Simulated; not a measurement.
# Single-point calculation of CdF₂

- system: CdF₂ (Fm-3m, 3 atoms in the cell)
- method: DFT r2SCAN, scalar-relativistic, plane waves, PAW, no spin polarisation

The structure derives from an entry of the Crystallography Open Database. It belongs to a series of runs on one base structure; here: volume × 0.94. Figures and captions count atoms from 1; the log counts them from 0 in places.

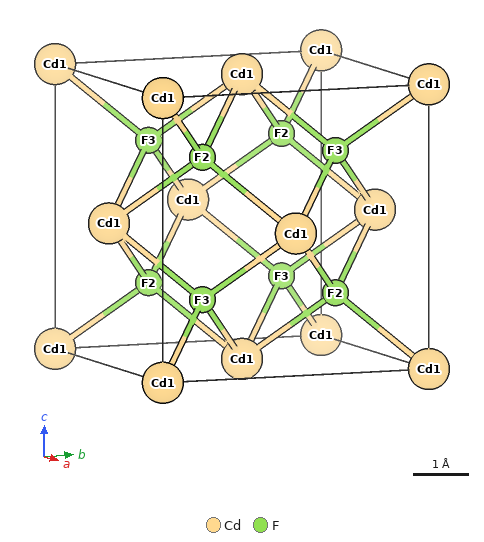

**Figure 1.** The input geometry (ball-and-stick view of the cell 4 times as large as that of the calculation, set on its symmetry axes, seen slightly off an axis; atoms are numbered from 1 in the order of the input). An atom can appear more than once, as a periodic image.

Input:
```yaml
crystal:
  lattice:
    - [0.0, 2.6390049769, 2.6390049769]
    - [2.6390049769, 0.0, 2.6390049769]
    - [2.6390049769, 2.6390049769, 0.0]
  atoms:
    - { symbol: Cd, position: [0.0, 0.0, 0.0] }
    - { symbol: F, position: [0.25, 0.25, 0.25] }
    - { symbol: F, position: [0.75, 0.75, 0.75] }
basis:
  ecutwfc: 500
kpoints:
  mp_grid: { grid: [8, 8, 8] }
hamiltonian:
  xc: r2scan
scf:
  occupations: { method: gaussian, width: 0.02 }
output:
  forces: true
  stress: true
  eigenvalues: true
```

Run as:
```bash
dft run input.yaml --threads 1 --pin off --max-ram 2560MiB --backend cpu --events-out ev --progress --plain --runs-dir out
```

What the program printed:
```
Engine: dft, aarch64-unknown-linux-gnu
Pseudopotentials: kind: paw
Pseudopotential: Cd, paw, valence charge 20, recommended cutoff 500 eV (meta_gga), Cd.paw
Pseudopotential: F, paw, valence charge 7, recommended cutoff 500 eV (meta_gga), F.paw
Functional definition: r2SCAN
  parameter k0 = 0.174
  parameter k1 = 0.065
  parameter a1 = 4.9479
  exchange = r2scan_x(k0 = k0, k1 = k1, a1 = a1)
  correlation = r2scan_c
Crystal: 3 atoms, lattice volume = 36.758 Å³
Basis set: ecut = 500 eV, 941 PW (Γ), exchange–correlation on 120×120×120 points (64 copies of the dense FFT grid, shifted against one another)
Bands: 21, of which v1, the nominal top of the filled ones, is band 17 counted from 1 (16 counted from 0)
Symmetry: 48 space group operations
Space group: Fm-3m (ITA 225), of the structure as read, at distance tolerance 3.3e-5 Å
k-points: 29 of 512
Non-local potential: Cd, projectors of the file, l = 0: 3, l = 1: 2, l = 2: 2, l = 3: 1
Non-local potential: F, projectors of the file, l = 0: 2, l = 1: 2, l = 2: 1
PAW form: soft (Blöchl's): semilocal exchange-correlation on the pseudo side does not see the compensation charge
PAW frozen core: Cd, regenerated for the run's functional (the file was generated under x = pbe(κ = 0.804, μ = 0.2195149727645171), c = pbe(β = 0.06672455060314922))
PAW frozen core: F, regenerated for the run's functional (the file was generated under x = pbe(κ = 0.804, μ = 0.2195149727645171), c = pbe(β = 0.06672455060314922))
PAW one-centre angular grid: Cd, 590 points (default); XC on 160 Gauss nodes
PAW one-centre angular grid: F, 302 points (default); XC on 160 Gauss nodes
Initial density: superposition of atomic densities (neutral atoms: chi_scale 0, normalization atom), corrected by the library's trained network
Initial wavefunctions: pseudopotential atomic-orbital guess
Functional: x = r2scan, c = r2scan; τ floored in thin density (d = 2e-4 eV/Å³)
SCF iter   1: F=—  HF=-9889.286737 eV  |F-HF|=—  |Δ(HF+E_count)|=         —  Δρ=1.11e-2  dr2=3.36e-2  dr2_τ=8.20e-2  ethr=1.77e-3  ⟨swp⟩=5.2  Hψ=2561  notcnv=0
preconditioner: auto → none  [insulator: Δε(μ)=4.155 eV  Ē_g=18.253 eV  σ=0.020 eV  W_gap=1.00  n_scr=14 (ndim 8)  ℏωp=31.2 eV  f_vac=0.131  D(μ)=0.00/eV (n_scr^D=0)  ε∞_Penn≈3.9]
SCF iter   2: F=—  HF=-9889.321541 eV  |F-HF|=—  |Δ(HF+E_count)|=   3.48e-2  Δρ=5.93e-3  dr2=3.69e-3  dr2_τ=1.51e-3  ethr=9.89e-5  ⟨swp⟩=2.8  Hψ=1368  notcnv=0
SCF iter   3: F=—  HF=-9889.321599 eV  |F-HF|=—  |Δ(HF+E_count)|=   5.79e-5  Δρ=2.33e-3  dr2=8.31e-4  dr2_τ=2.25e-4  ethr=1.08e-5  ⟨swp⟩=2.0  Hψ=1060  notcnv=0
SCF iter   4: F=—  HF=-9889.321684 eV  |F-HF|=—  |Δ(HF+E_count)|=   8.49e-5  Δρ=1.09e-3  dr2=2.20e-4  dr2_τ=2.91e-5  ethr=2.44e-6  ⟨swp⟩=2.3  Hψ=897  notcnv=0
SCF iter   5: F=—  HF=-9889.321674 eV  |F-HF|=—  |Δ(HF+E_count)|=   1.03e-5  Δρ=2.27e-4  dr2=8.98e-6  dr2_τ=2.04e-6  ethr=6.46e-7  ⟨swp⟩=3.0  Hψ=1168  notcnv=0
SCF iter   6: F=—  HF=-9889.321663 eV  |F-HF|=—  |Δ(HF+E_count)|=   1.08e-5  Δρ=3.85e-5  dr2=3.47e-7  dr2_τ=3.74e-8  ethr=2.64e-8  ⟨swp⟩=2.3  Hψ=969  notcnv=0
SCF iter   7: F=-9889.321663 eV  HF=-9889.321663 eV  |F-HF|=1.92e-9  |Δ(HF+E_count)|=   6.13e-9  Δρ=4.36e-6  dr2=5.13e-9  dr2_τ=4.76e-10  ethr=2.94e-10  ⟨swp⟩=5.0  Hψ=2479  notcnv=0
SCF 1 converged in 7 iterations: F = -9889.321663 eV  dr2 = 5.13e-9
  greatest PAW one-centre occupation: 1.003 electrons in one spin orbital (limit 2), on the Cd atom at site 0 (counted from 0), in its partial waves of l = 1
SCF converged after 7 iterations
Free energy (F): -9889.321663 eV
Harris-Foulkes:  -9889.321663 eV  (|F-HF|=1.92e-9)
Internal energy: -9889.321663 eV  (E = F + TS)
E sigma→0 (E₀):  -9889.321663 eV
Fermi energy:    8.868848 eV
--- Per-component energies (eV) ---
  E_band       = -488.397611
  E_kinetic    = 925.032128
  E_local      = -4116.613214  (includes V_loc(G=0)·N_el)
  E_nonlocal   = 184.593842
  E_hartree    = 1834.426586
  E_xc         = -326.855103
  E_vxc        = -477.131495  (∫ρ·V_xc dr)
  E_paw        = -4516.362394  (= ΣΔE_a)
  E_vpaw       = -706.590239  (= ΣTr[D̂ρ^β])
  E_aug_tail   = 0.002006  (compensation charges beyond the density's cutoff)
  E_vtau       = 33.459452  (kinetic-family band-sum trace: ∫τ·v_τ [+ j·A + Jᵃ·Aᵃ] dr)
  E_ewald      = -3872.917959
  E_core_change = -0.627554  (= ΣΔE_core)
  E_smearing   = -0.000000  (= −TS)
  E_closure    = 0.000000  (closes the sum)
  Σ components = -9889.321663   (vs F -9889.321663, Δ=0.00e0)
--- Forces (eV/Å), atoms counted from 1 ---
  atom   1  Cd    -0.00000000     0.00000000    -0.00000000
  atom   2  F     -0.00000000    -0.00000000    -0.00000000
  atom   3  F     -0.00000000     0.00000000     0.00000000
  max |Σ_I F_I| component: 1.16e-17 eV/Å
--- Stress (GPa, compression-positive) ---
        8.145361       0.000000       0.000000
       -0.000000       8.145361      -0.000000
        0.000000       0.000000       8.145361
  P = ⅓ Tr σ = 8.1454 GPa (81.454 kbar)
--- Band table (eV; the first three rows and the last of 29) ---
  k-point 0: bands = ["-93.9501", "-54.1610", "-54.1610", "-54.1610", "-15.4379", "-14.2037", "0.9895", "0.9895", "0.9895", "2.5045", "2.5045", "5.6905", "5.6905", "5.6905", "6.4353", "6.4353", "6.4353", "10.8805", "20.7960", "20.7960", "20.7960"]
  k-point 1: bands = ["-93.9501", "-54.1615", "-54.1611", "-54.1611", "-15.3825", "-14.2539", "1.0588", "1.0588", "1.1831", "2.4788", "2.4788", "5.2411", "5.5988", "5.5988", "6.2938", "6.4276", "6.4276", "11.4631", "19.9632", "21.0689", "21.0689"]
  k-point 2: bands = ["-93.9501", "-54.1628", "-54.1613", "-54.1613", "-15.2322", "-14.3893", "1.2209", "1.2209", "1.7094", "2.4535", "2.4535", "4.4907", "5.3133", "5.3133", "5.7111", "6.4426", "6.4426", "12.8321", "18.6683", "21.7905", "21.7905"]
  k-point 28: bands = ["-93.9500", "-54.1635", "-54.1635", "-54.1623", "-14.7726", "-14.7726", "1.6268", "2.0367", "2.1736", "2.3332", "2.3332", "3.2613", "4.1398", "5.2087", "5.2087", "6.0905", "6.8570", "16.4034", "18.8948", "19.9799", "19.9799"]
```

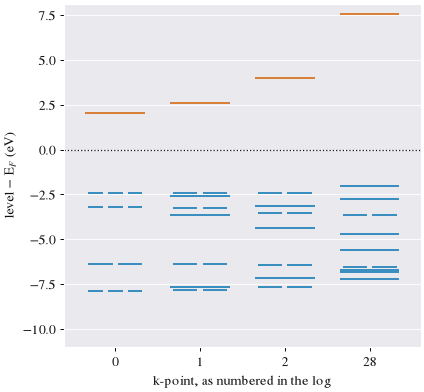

**Figure 2.** Kohn–Sham levels near the Fermi level (dotted) at the few k-points that the log prints; levels within 0.02 eV of each other stand side by side. Among these points the highest filled and lowest empty levels are 4.02 eV apart, which is the gap on the mesh.

Summary:

```csv
quantity,value
outcome,converged
space group (tolerance 0.01 Å),Fm-3m (225)
electrons treated,34
free energy,−9889.3217 eV
Fermi energy,8.869 eV
gap on the k-point mesh,4.02 eV
pressure,8.15 GPa
largest force (length of the vector),under 0.001 eV/Å
hardware,"1 thread of Arm Neoverse V2, 24 GiB of memory available, shared host"
wall time,3 s
peak memory,0.41 GiB
```

The cell is under a pressure of 8.1 GPa at this level, so it is not at its equilibrium volume.
